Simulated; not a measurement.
# Geometry relaxation of MgO2 (part 1 of 2)

- system: MgO2 (Pa-3, 12 atoms in the cell)
- method: DFT LDA, scalar-relativistic, plane waves, PAW, no spin polarisation

The structure derives from a Materials Project entry.

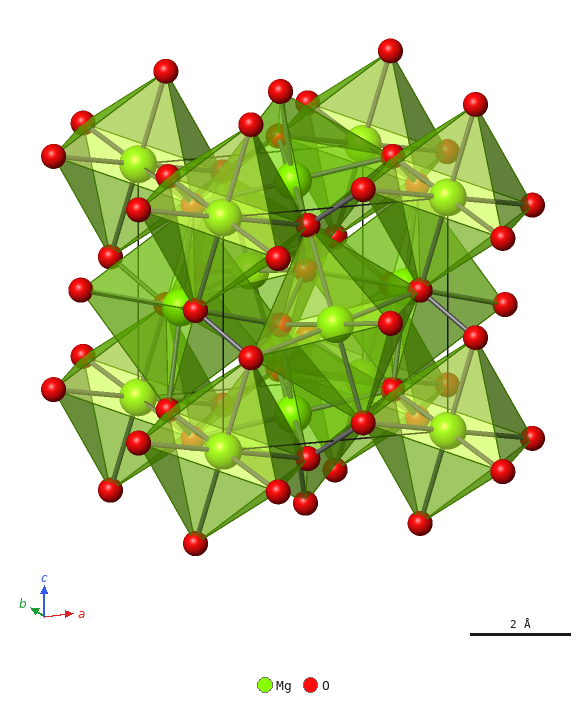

Fig. 1: The starting structure (polyhedral view of the cell of the calculation, seen slightly off an axis; polyhedra are completed across the faces of the cell). An atom can appear more than once, as a periodic image.

## Key numbers

- outcome: converged
- space group (tolerance 0.01 Å): Pa-3 (205)
- electrons treated: 88
- free energy: −12049.6961 eV
- Fermi energy: 9.263 eV
- gap on the k-point mesh: 4.13 eV
- pressure: −0.03 GPa
- final volume: 108.80 Å³
- largest force (length of the vector) at the end: 0.002 eV/Å
- final cell: a = 4.774 Å, b = 4.774 Å, c = 4.774 Å, α = 90.00°, β = 90.00°, γ = 90.00°
- hardware: 4 threads of Intel Xeon @ 2.50GHz (Skylake/Cascade Lake), 189 GiB of memory available, shared host
- wall time: 36 s (CPU time 2 min)
- peak memory: 0.52 GiB

## The input
```yaml
crystal:
  lattice:
    - [4.82861247, 0.0, 0.0]
    - [0.0, 4.82861247, 0.0]
    - [0.0, 0.0, 4.82861247]
  atoms:
    - { symbol: Mg, position: [0.0, 0.5, 0.5] }
    - { symbol: Mg, position: [0.5, 0.5, 0.0] }
    - { symbol: Mg, position: [0.5, 0.0, 0.5] }
    - { symbol: Mg, position: [0.0, 0.0, 0.0] }
    - { symbol: O, position: [0.41057556, 0.08942444, 0.91057556] }
    - { symbol: O, position: [0.08942444, 0.91057556, 0.41057556] }
    - { symbol: O, position: [0.91057556, 0.41057556, 0.08942444] }
    - { symbol: O, position: [0.58942444, 0.58942444, 0.58942444] }
    - { symbol: O, position: [0.41057556, 0.41057556, 0.41057556] }
    - { symbol: O, position: [0.08942444, 0.58942444, 0.91057556] }
    - { symbol: O, position: [0.91057556, 0.08942444, 0.58942444] }
    - { symbol: O, position: [0.58942444, 0.91057556, 0.08942444] }
basis:
  ecutwfc: 420
kpoints:
  mp_grid: { grid: [6, 6, 6] }
hamiltonian:
  xc: lda
scf:
  occupations: { method: gaussian, width: 0.02 }
output:
  forces: true
  stress: true
  eigenvalues: true
  write_density: true
  write_potential: true
  elf: true
  volumetric_format: npy
relax:
  adjacent_minimum: "off"
  f_tol: 0.005
  max_steps: 80
  cell: { stress_tol: 0.05 }
```

Command:
```bash
dft run input.yaml --threads 4 --pin off --max-ram 12288MiB --backend cpu --events-out ev --progress --plain --runs-dir out
```

## The program's output
```
Engine: dft, x86_64-unknown-linux-gnu
Pseudopotentials: kind: paw
Pseudopotential: Mg, paw, valence charge 10, recommended cutoff 420 eV (normal), Mg.paw
Pseudopotential: O, paw, valence charge 6, recommended cutoff 420 eV (normal), O.paw
Functional definition: SPW92
  exchange = slater_x
  correlation = pw_c
Crystal: 12 atoms, lattice volume = 112.582 Å³
Basis set: ecut = 420 eV, 2205 PW (Γ)
Bands: 56, of which v1, the nominal top of the filled ones, is band 44 counted from 1 (43 counted from 0)
Symmetry: 24 space group operations
Space group: Pa-3 (ITA 205), of the structure as read, at distance tolerance 4.8e-5 Å
k-points: 24 of 216
Non-local potential: Mg, projectors of the file, l = 0: 3, l = 1: 2, l = 2: 1
Non-local potential: O, projectors of the file, l = 0: 2, l = 1: 2, l = 2: 1
PAW form: soft (Blöchl's): semilocal exchange-correlation on the pseudo side does not see the compensation charge
PAW frozen core: Mg, regenerated for the run's functional, and the local potential with it (the file was generated under x = pbe(κ = 0.804, μ = 0.2195149727645171), c = pbe(β = 0.06672455060314922))
PAW frozen core: O, regenerated for the run's functional, and the local potential with it (the file was generated under x = pbe(κ = 0.804, μ = 0.2195149727645171), c = pbe(β = 0.06672455060314922))
PAW one-centre angular grid: Mg, 110 points (default); XC on 64 Gauss nodes
PAW one-centre angular grid: O, 110 points (default); XC on 64 Gauss nodes
Initial density: superposition of atomic densities (neutral atoms: chi_scale 0, normalization atom), corrected by the library's trained network
Initial wavefunctions: pseudopotential atomic-orbital guess
Functional: x = slater, c = lda
SCF iter   1: F=—  HF=-12049.764502 eV  |F-HF|=—  |Δ(HF+E_count)|=         —  Δρ=2.22e-2  dr2=4.46e-1  ethr=1.77e-3  ⟨swp⟩=6.3  Hψ=5718  notcnv=0  defer=1
preconditioner: auto → Resta (q_TF=auto, 2.619 Å⁻¹)  ε∞=3.9  [insulator: Δε(μ)=3.748 eV  Ē_g=15.494 eV  σ=0.020 eV  W_gap=1.00  n_scr=32 (ndim 8)  ℏωp=26.2 eV  f_vac=0.000  D(μ)=0.00/eV (n_scr^D=0)  ε∞_Penn≈3.9]
SCF iter   2: F=—  HF=-12049.627923 eV  |F-HF|=—  |Δ(HF+E_count)|=   1.37e-1  Δρ=7.58e-3  dr2=6.15e-2  ethr=5.06e-4  ⟨swp⟩=2.9  Hψ=2226  notcnv=0  defer=188
SCF iter   3: F=—  HF=-12049.609457 eV  |F-HF|=—  |Δ(HF+E_count)|=   1.85e-2  Δρ=2.01e-3  dr2=2.94e-3  ethr=6.99e-5  ⟨swp⟩=2.0  Hψ=1743  notcnv=0  defer=188
SCF iter   4: F=—  HF=-12049.608857 eV  |F-HF|=—  |Δ(HF+E_count)|=   6.00e-4  Δρ=1.91e-4  dr2=1.67e-5  ethr=3.34e-6  ⟨swp⟩=2.0  Hψ=1610  notcnv=0  defer=188
SCF iter   5: F=—  HF=-12049.608866 eV  |F-HF|=—  |Δ(HF+E_count)|=   9.22e-6  Δρ=3.55e-5  dr2=7.39e-7  ethr=1.90e-8  ⟨swp⟩=2.0  Hψ=2136  notcnv=0  defer=188
SCF iter   6: F=-12049.608866 eV  HF=-12049.608866 eV  |F-HF|=6.46e-9  |Δ(HF+E_count)|=   9.61e-8  Δρ=4.95e-6  dr2=1.16e-8  ethr=1.14e-10  ⟨swp⟩=14.7  Hψ=11030  notcnv=0
SCF 1 converged in 6 iterations: F = -12049.608866 eV  dr2 = 1.16e-8
  greatest PAW one-centre occupation: 1.000 electrons in one spin orbital (limit 2), on the Mg atom at site 2 (counted from 0), in its partial waves of l = 1
relax step   1: F+E_penalty+E_count = -12049.60886620 eV  Δ(F+E_penalty+E_count) = +0.000e0 eV  max|allowed force component| = 3.290e-1 eV/Å  Δτ_max = 0.0000 Å  P = -5.778 GPa  Ω = 112.582 Å³  (6 SCF iters, dr2 threshold 1.00e-7 eV, accepted)
Crystal: 12 atoms, lattice volume = 110.834 Å³
Basis set: ecut = 420 eV, 2109 PW (Γ)
Initial density: handed on by an earlier stage of this run
Initial wavefunctions: those handed on with the density
iter 1 solved again at ethr=7.19e-6 eV; its pass at ethr=3.10e-3 eV (dr2=6.33e-3 eV) is discarded
SCF iter   1: F=—  HF=-12049.685344 eV  |F-HF|=—  |Δ(HF+E_count)|=         —  Δρ=3.24e-3  dr2=6.37e-3  ethr=7.19e-6  ⟨swp⟩=2.2  Hψ=5423  notcnv=0
preconditioner: auto → Resta (q_TF=auto, 2.625 Å⁻¹)  ε∞=3.8  [insulator: Δε(μ)=3.968 eV  Ē_g=15.802 eV  σ=0.020 eV  W_gap=1.00  n_scr=32 (ndim 8)  ℏωp=26.4 eV  f_vac=0.000  D(μ)=0.00/eV (n_scr^D=0)  ε∞_Penn≈3.8]
SCF iter   2: F=—  HF=-12049.683178 eV  |F-HF|=—  |Δ(HF+E_count)|=   2.17e-3  Δρ=1.47e-3  dr2=1.44e-3  ethr=7.19e-6  ⟨swp⟩=2.1  Hψ=1959  notcnv=0
SCF iter   3: F=—  HF=-12049.682655 eV  |F-HF|=—  |Δ(HF+E_count)|=   5.23e-4  Δρ=2.99e-4  dr2=7.61e-5  ethr=1.63e-6  ⟨swp⟩=2.1  Hψ=1868  notcnv=0
SCF iter   4: F=—  HF=-12049.682633 eV  |F-HF|=—  |Δ(HF+E_count)|=   2.13e-5  Δρ=5.02e-5  dr2=2.59e-6  ethr=8.65e-8  ⟨swp⟩=2.5  Hψ=2016  notcnv=0
iter 5 did not close the SCF: its close was put off for the readings that it lacked (scf_convergence_deferred on its scf_iter line)
SCF iter   5: F=-12049.682633 eV  HF=-12049.682633 eV  |F-HF|=3.45e-8  |Δ(HF+E_count)|=   5.27e-7  Δρ=1.05e-5  dr2=8.54e-8  ethr=2.95e-9  ⟨swp⟩=2.9  Hψ=2428  notcnv=0
SCF iter   6: F=-12049.682633 eV  HF=-12049.682633 eV  |F-HF|=2.11e-9  |Δ(HF+E_count)|=   1.77e-8  Δρ=1.91e-6  dr2=2.26e-9  ethr=9.71e-11  ⟨swp⟩=6.3  Hψ=7981  notcnv=0
SCF 2 converged in 6 iterations: F = -12049.682633 eV  dr2 = 2.26e-9
relax step   2: F+E_penalty+E_count = -12049.68263282 eV  Δ(F+E_penalty+E_count) = -7.377e-2 eV  max|allowed force component| = 1.836e-1 eV/Å  Δτ_max = 0.0034 Å  P = -3.075 GPa  Ω = 110.834 Å³  energy of the carried Pulay correction = +1.306e-2 eV  (6 SCF iters, dr2 threshold 1.20e-6 eV, accepted)
Crystal: 12 atoms, lattice volume = 108.945 Å³
Basis set: ecut = 420 eV, 2103 PW (Γ)
iter 1 solved again at ethr=9.74e-6 eV; its pass at ethr=3.10e-3 eV (dr2=8.57e-3 eV) is discarded
SCF iter   1: F=—  HF=-12049.723363 eV  |F-HF|=—  |Δ(HF+E_count)|=         —  Δρ=3.98e-3  dr2=8.67e-3  ethr=9.74e-6  ⟨swp⟩=2.5  Hψ=5459  notcnv=0
preconditioner: auto → Resta (q_TF=auto, 2.633 Å⁻¹)  ε∞=3.8  [insulator: Δε(μ)=4.152 eV  Ē_g=16.031 eV  σ=0.020 eV  W_gap=1.00  n_scr=32 (ndim 8)  ℏωp=26.6 eV  f_vac=0.000  D(μ)=0.00/eV (n_scr^D=0)  ε∞_Penn≈3.8]
SCF iter   2: F=—  HF=-12049.720489 eV  |F-HF|=—  |Δ(HF+E_count)|=   2.87e-3  Δρ=1.78e-3  dr2=1.84e-3  ethr=9.74e-6  ⟨swp⟩=2.0  Hψ=1964  notcnv=0
SCF iter   3: F=—  HF=-12049.719842 eV  |F-HF|=—  |Δ(HF+E_count)|=   6.46e-4  Δρ=3.66e-4  dr2=1.02e-4  ethr=2.10e-6  ⟨swp⟩=2.0  Hψ=1829  notcnv=0
SCF iter   4: F=—  HF=-12049.719812 eV  |F-HF|=—  |Δ(HF+E_count)|=   3.00e-5  Δρ=5.73e-5  dr2=3.41e-6  ethr=1.16e-7  ⟨swp⟩=2.5  Hψ=2016  notcnv=0
iter 5 did not close the SCF: its close was put off for the readings that it lacked (scf_convergence_deferred on its scf_iter line)
SCF iter   5: F=-12049.719811 eV  HF=-12049.719811 eV  |F-HF|=5.45e-8  |Δ(HF+E_count)|=   7.28e-7  Δρ=1.24e-5  dr2=1.04e-7  ethr=3.87e-9  ⟨swp⟩=2.0  Hψ=2147  notcnv=0
SCF iter   6: F=-12049.719811 eV  HF=-12049.719811 eV  |F-HF|=1.90e-9  |Δ(HF+E_count)|=   3.00e-8  Δρ=2.09e-6  dr2=2.92e-9  ethr=1.18e-10  ⟨swp⟩=6.0  Hψ=8101  notcnv=0
SCF 3 converged in 6 iterations: F = -12049.719811 eV  dr2 = 2.92e-9
  greatest PAW one-centre occupation: 1.000 electrons in one spin orbital (limit 2), on the Mg atom at site 3 (counted from 0), in its partial waves of l = 1
relax step   3: F+E_penalty+E_count = -12049.71981142 eV  Δ(F+E_penalty+E_count) = -3.718e-2 eV  max|allowed force component| = 1.515e-2 eV/Å  Δτ_max = 0.0046 Å  P = +0.170 GPa  Ω = 108.945 Å³  energy of the carried Pulay correction = +2.741e-2 eV  (6 SCF iters, dr2 threshold 1.20e-6 eV, accepted)
Crystal: 12 atoms, lattice volume = 109.033 Å³
iter 1 solved again at ethr=4.43e-8 eV; its pass at ethr=3.10e-3 eV (dr2=3.90e-5 eV) is discarded
SCF iter   1: F=—  HF=-12049.719230 eV  |F-HF|=—  |Δ(HF+E_count)|=         —  Δρ=2.93e-4  dr2=3.50e-5  ethr=4.43e-8  ⟨swp⟩=2.1  Hψ=4171  notcnv=0
preconditioner: auto → Resta (q_TF=auto, 2.633 Å⁻¹)  ε∞=3.8  [insulator: Δε(μ)=4.119 eV  Ē_g=16.012 eV  σ=0.020 eV  W_gap=1.00  n_scr=32 (ndim 8)  ℏωp=26.6 eV  f_vac=0.000  D(μ)=0.00/eV (n_scr^D=0)  ε∞_Penn≈3.8]
SCF iter   2: F=—  HF=-12049.719219 eV  |F-HF|=—  |Δ(HF+E_count)|=   1.02e-5  Δρ=1.30e-4  dr2=6.29e-6  ethr=3.98e-8  ⟨swp⟩=2.1  Hψ=1752  notcnv=0
SCF iter   3: F=—  HF=-12049.719218 eV  |F-HF|=—  |Δ(HF+E_count)|=   1.71e-6  Δρ=2.68e-5  dr2=3.71e-7  ethr=7.14e-9  ⟨swp⟩=2.1  Hψ=1870  notcnv=0
iter 4 did not close the SCF: its close was put off for the readings that it lacked (scf_convergence_deferred on its scf_iter line)
SCF iter   4: F=-12049.719218 eV  HF=-12049.719218 eV  |F-HF|=2.52e-9  |Δ(HF+E_count)|=   8.82e-8  Δρ=3.19e-6  dr2=9.38e-9  ethr=4.22e-10  ⟨swp⟩=2.1  Hψ=2016  notcnv=0
iter 5 did not close the SCF: its close was put off for the readings that it lacked (scf_convergence_deferred on its scf_iter line)
SCF iter   5: F=-12049.719218 eV  HF=-12049.719218 eV  |F-HF|=4.00e-11  |Δ(HF+E_count)|=   1.91e-9  Δρ=4.09e-7  dr2=1.48e-10  ethr=1.07e-11  ⟨swp⟩=2.3  Hψ=2416  notcnv=0
SCF iter   6: F=-12049.719218 eV  HF=-12049.719218 eV  |F-HF|=5.46e-12  |Δ(HF+E_count)|=  2.18e-11  Δρ=7.07e-8  dr2=3.09e-12  ethr=1.00e-12  ⟨swp⟩=4.5  Hψ=5582  notcnv=0
SCF 4 converged in 6 iterations: F = -12049.719218 eV  dr2 = 3.09e-12
  greatest PAW one-centre occupation: 1.000 electrons in one spin orbital (limit 2), on the Mg atom at site 0 (counted from 0), in its partial waves of l = 1
relax step   4: F+E_penalty+E_count = -12049.71921767 eV  Δ(F+E_penalty+E_count) = +5.937e-4 eV  max|allowed force component| = 4.139e-4 eV/Å  Δτ_max = 0.0004 Å  P = -0.006 GPa  Ω = 109.033 Å³  energy of the carried Pulay correction = +2.673e-2 eV  (6 SCF iters, accepted)
Initial wavefunctions: pseudopotential atomic-orbital guess (no wavefunctions were taken with the density)
iter 1 solved again at ethr=2.01e-8 eV; its pass at ethr=3.10e-3 eV (dr2=1.77e-5 eV) is discarded
SCF iter   1: F=—  HF=-12049.697104 eV  |F-HF|=—  |Δ(HF+E_count)|=         —  Δρ=3.53e-4  dr2=1.95e-5  ethr=2.01e-8  ⟨swp⟩=3.1  Hψ=9527  notcnv=0
preconditioner: auto → Resta (q_TF=auto, 2.633 Å⁻¹)  ε∞=3.8  [insulator: Δε(μ)=4.119 eV  Ē_g=16.013 eV  σ=0.020 eV  W_gap=1.00  n_scr=32 (ndim 8)  ℏωp=26.6 eV  f_vac=0.000  D(μ)=0.00/eV (n_scr^D=0)  ε∞_Penn≈3.8]
SCF iter   2: F=—  HF=-12049.697100 eV  |F-HF|=—  |Δ(HF+E_count)|=   3.70e-6  Δρ=1.67e-4  dr2=3.69e-6  ethr=2.01e-8  ⟨swp⟩=2.0  Hψ=1822  notcnv=0
SCF iter   3: F=—  HF=-12049.697102 eV  |F-HF|=—  |Δ(HF+E_count)|=   1.97e-6  Δρ=2.98e-5  dr2=1.55e-7  ethr=4.19e-9  ⟨swp⟩=2.0  Hψ=2016  notcnv=0
SCF iter   4: F=—  HF=-12049.697102 eV  |F-HF|=—  |Δ(HF+E_count)|=   3.05e-8  Δρ=1.03e-6  dr2=3.31e-10  ethr=1.76e-10  ⟨swp⟩=2.0  Hψ=1820  notcnv=0
iter 5 did not close the SCF: its close was put off for the readings that it lacked (scf_convergence_deferred on its scf_iter line)
SCF iter   5: F=-12049.697102 eV  HF=-12049.697102 eV  |F-HF|=5.46e-12  |Δ(HF+E_count)|=  1.06e-10  Δρ=1.62e-7  dr2=1.05e-11  ethr=1.00e-12  ⟨swp⟩=2.0  Hψ=1528  notcnv=0
SCF iter   6: F=-12049.697102 eV  HF=-12049.697102 eV  |F-HF|=3.64e-12  |Δ(HF+E_count)|=  1.82e-12  Δρ=3.30e-8  dr2=8.43e-13  ethr=1.00e-12  ⟨swp⟩=4.2  Hψ=5594  notcnv=0
SCF 5 converged in 6 iterations: F = -12049.697102 eV  dr2 = 8.43e-13
relax step   5: F+E_penalty+E_count = -12049.69710195 eV  Δ(F+E_penalty+E_count) = +2.212e-2 eV  max|allowed force component| = 7.476e-4 eV/Å  Δτ_max = 0.0000 Å  P = -0.358 GPa  Ω = 109.033 Å³  stress off target by 3.58e-1 GPa  SCF on the basis re-selected at this cell (its energy is not comparable with the rows above)  (6 SCF iters)
basis re-selected at this cell: Δ(F+E_penalty+E_count) = +2.212e-2 eV, ΔP = -0.352 GPa vs the last step (what re-selecting the basis moved, of the pressure what is left beyond the Pulay correction that the steps carried, after the strain that the cell walked since its last selection, with what the two solves' SCF thresholds leave and, on support functions, any second-order correction that the steps lacked; it is no measure of the basis error at this ecutwfc). The dense FFT grid was sized anew with the basis: this SCF ran on 32×32×32 points, the steps before it on 36×36×36, so part of this shift can come from that change (see relax.cell in the input reference). This SCF's stress stands 3.58e-1 GPa from its target on what of the cell is left free (relax.cell.stress_tol is 5.00e-2 GPa) and its largest allowed force component is 7.48e-4 eV/Å (relax.f_tol is 5.00e-3 eV/Å): not within both, so this SCF does not close the relaxation
Crystal: 12 atoms, lattice volume = 108.798 Å³
iter 1 solved again at ethr=9.43e-8 eV; its pass at ethr=3.10e-3 eV (dr2=8.30e-5 eV) is discarded
SCF iter   1: F=—  HF=-12049.699172 eV  |F-HF|=—  |Δ(HF+E_count)|=         —  Δρ=3.54e-4  dr2=8.00e-5  ethr=9.43e-8  ⟨swp⟩=2.0  Hψ=4756  notcnv=0
preconditioner: auto → Resta (q_TF=auto, 2.634 Å⁻¹)  ε∞=3.8  [insulator: Δε(μ)=4.130 eV  Ē_g=16.033 eV  σ=0.020 eV  W_gap=1.00  n_scr=32 (ndim 8)  ℏωp=26.6 eV  f_vac=0.000  D(μ)=0.00/eV (n_scr^D=0)  ε∞_Penn≈3.8]
SCF iter   2: F=—  HF=-12049.699144 eV  |F-HF|=—  |Δ(HF+E_count)|=   2.79e-5  Δρ=1.64e-4  dr2=2.04e-5  ethr=9.10e-8  ⟨swp⟩=2.0  Hψ=2225  notcnv=0
SCF iter   3: F=—  HF=-12049.699137 eV  |F-HF|=—  |Δ(HF+E_count)|=   7.54e-6  Δρ=2.92e-5  dr2=9.81e-7  ethr=2.32e-8  ⟨swp⟩=3.0  Hψ=2296  notcnv=0
iter 4 did not close the SCF: its close was put off for the readings that it lacked (scf_convergence_deferred on its scf_iter line)
SCF iter   4: F=-12049.699137 eV  HF=-12049.699137 eV  |F-HF|=1.40e-8  |Δ(HF+E_count)|=   2.82e-7  Δρ=6.36e-6  dr2=2.41e-8  ethr=1.12e-9  ⟨swp⟩=2.9  Hψ=2449  notcnv=0
iter 5 did not close the SCF: its close was put off for the readings that it lacked (scf_convergence_deferred on its scf_iter line)
SCF iter   5: F=-12049.699137 eV  HF=-12049.699137 eV  |F-HF|=4.73e-11  |Δ(HF+E_count)|=   1.01e-8  Δρ=1.64e-6  dr2=1.61e-9  ethr=2.74e-11  ⟨swp⟩=2.0  Hψ=1751  notcnv=0
SCF iter   6: F=-12049.699137 eV  HF=-12049.699137 eV  |F-HF|=2.91e-11  |Δ(HF+E_count)|=  2.00e-10  Δρ=2.93e-7  dr2=5.44e-11  ethr=1.83e-12  ⟨swp⟩=5.0  Hψ=6732  notcnv=0
SCF 6 converged in 6 iterations: F = -12049.699137 eV  dr2 = 5.44e-11
relax step   6: F+E_penalty+E_count = -12049.69913653 eV  Δ(F+E_penalty+E_count) = -2.035e-3 eV  max|allowed force component| = 9.477e-4 eV/Å  Δτ_max = 0.0003 Å  P = -0.016 GPa  Ω = 108.798 Å³  energy of the carried Pulay correction = +1.759e-3 eV  (6 SCF iters, dr2 threshold 3.20e-7 eV, accepted)
iter 1 solved again at ethr=6.62e-9 eV; its pass at ethr=3.10e-3 eV (dr2=5.83e-6 eV) is discarded
SCF iter   1: F=—  HF=-12049.696108 eV  |F-HF|=—  |Δ(HF+E_count)|=         —  Δρ=4.54e-5  dr2=3.25e-7  ethr=6.62e-9  ⟨swp⟩=3.7  Hψ=9962  notcnv=0
preconditioner: auto → Resta (q_TF=auto, 2.634 Å⁻¹)  ε∞=3.8  [insulator: Δε(μ)=4.128 eV  Ē_g=16.033 eV  σ=0.020 eV  W_gap=1.00  n_scr=32 (ndim 8)  ℏωp=26.6 eV  f_vac=0.000  D(μ)=0.00/eV (n_scr^D=0)  ε∞_Penn≈3.8]
SCF iter   2: F=—  HF=-12049.696108 eV  |F-HF|=—  |Δ(HF+E_count)|=   2.12e-7  Δρ=2.15e-5  dr2=6.10e-8  ethr=3.70e-10  ⟨swp⟩=2.0  Hψ=1944  notcnv=0
SCF iter   3: F=—  HF=-12049.696108 eV  |F-HF|=—  |Δ(HF+E_count)|=   1.26e-8  Δρ=3.73e-6  dr2=2.59e-9  ethr=6.94e-11  ⟨swp⟩=2.0  Hψ=2016  notcnv=0
iter 4 did not close the SCF: its close was put off for the readings that it lacked (scf_convergence_deferred on its scf_iter line)
SCF iter   4: F=-12049.696108 eV  HF=-12049.696108 eV  |F-HF|=1.82e-12  |Δ(HF+E_count)|=  4.98e-10  Δρ=1.46e-7  dr2=5.75e-12  ethr=2.94e-12  ⟨swp⟩=2.2  Hψ=1815  notcnv=0
iter 5 did not close the SCF: its close was put off for the readings that it lacked (scf_convergence_deferred on its scf_iter line)
SCF iter   5: F=-12049.696108 eV  HF=-12049.696108 eV  |F-HF|=3.64e-12  |Δ(HF+E_count)|=  1.82e-12  Δρ=1.86e-8  dr2=2.24e-13  ethr=1.00e-12  ⟨swp⟩=1.0  Hψ=1344  notcnv=0
iter 6 did not close the SCF: its close was put off for the readings that it lacked (scf_convergence_deferred on its scf_iter line)
SCF iter   6: F=-12049.696108 eV  HF=-12049.696108 eV  |F-HF|=3.64e-12  |Δ(HF+E_count)|=    0.00e0  Δρ=4.37e-9  dr2=1.71e-14  ethr=1.00e-12  ⟨swp⟩=1.0  Hψ=1344  notcnv=0
iter 7 did not close the SCF: its close was put off for the readings that it lacked (scf_convergence_deferred on its scf_iter line)
SCF iter   7: F=-12049.696108 eV  HF=-12049.696108 eV  |F-HF|=5.46e-12  |Δ(HF+E_count)|=    0.00e0  Δρ=7.61e-10  dr2=2.74e-16  ethr=1.00e-12  ⟨swp⟩=1.0  Hψ=1344  notcnv=0
SCF iter   8: F=-12049.696108 eV  HF=-12049.696108 eV  |F-HF|=1.82e-12  |Δ(HF+E_count)|=  3.64e-12  Δρ=1.44e-10  dr2=1.44e-17  ethr=1.00e-12  ⟨swp⟩=3.0  Hψ=3544  notcnv=0
SCF 7 converged in 8 iterations: F = -12049.696108 eV  dr2 = 1.44e-17
relax step   7: F+E_penalty+E_count = -12049.69610800 eV  Δ(F+E_penalty+E_count) = +3.029e-3 eV  max|allowed force component| = 8.880e-4 eV/Å  Δτ_max = 0.0000 Å  P = -0.032 GPa  Ω = 108.798 Å³  stress off target by 3.18e-2 GPa  SCF on the basis re-selected at this cell (its energy is not comparable with the rows above)  (8 SCF iters)
```

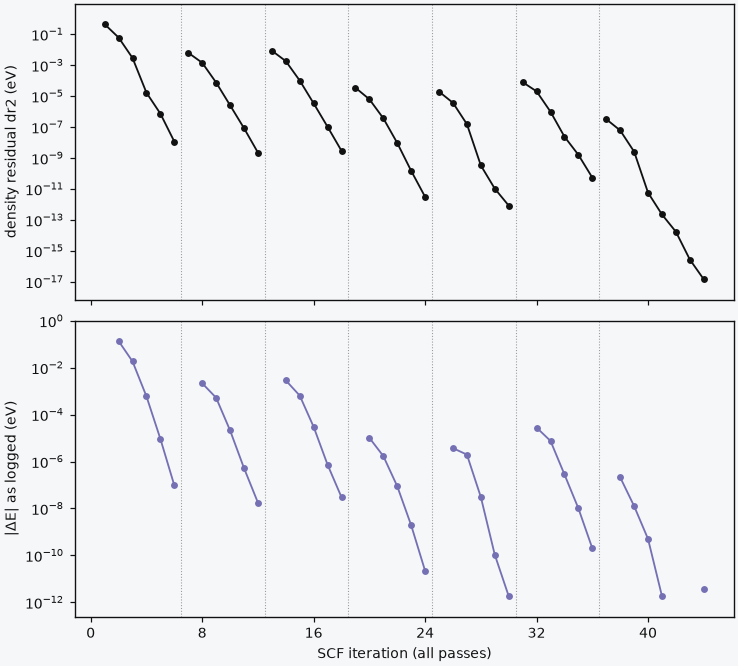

Fig. 2: Convergence of the self-consistent field: density residual dr2 and size of the energy change against the SCF iteration. The dotted lines part the SCF passes of the relaxation: geometry steps, rejected trials and re-solves on a re-selected basis. The 7 passes take 6 to 8 iterations each, 44 in all.

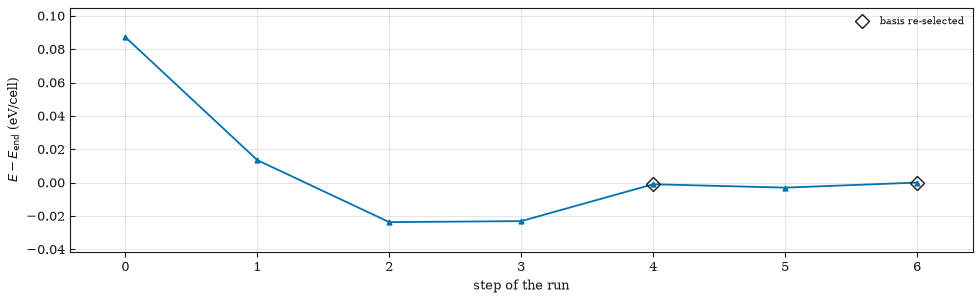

Fig. 3: Progress of the relaxation, step by step (the first geometry is step 0 here and step 1 in the log).
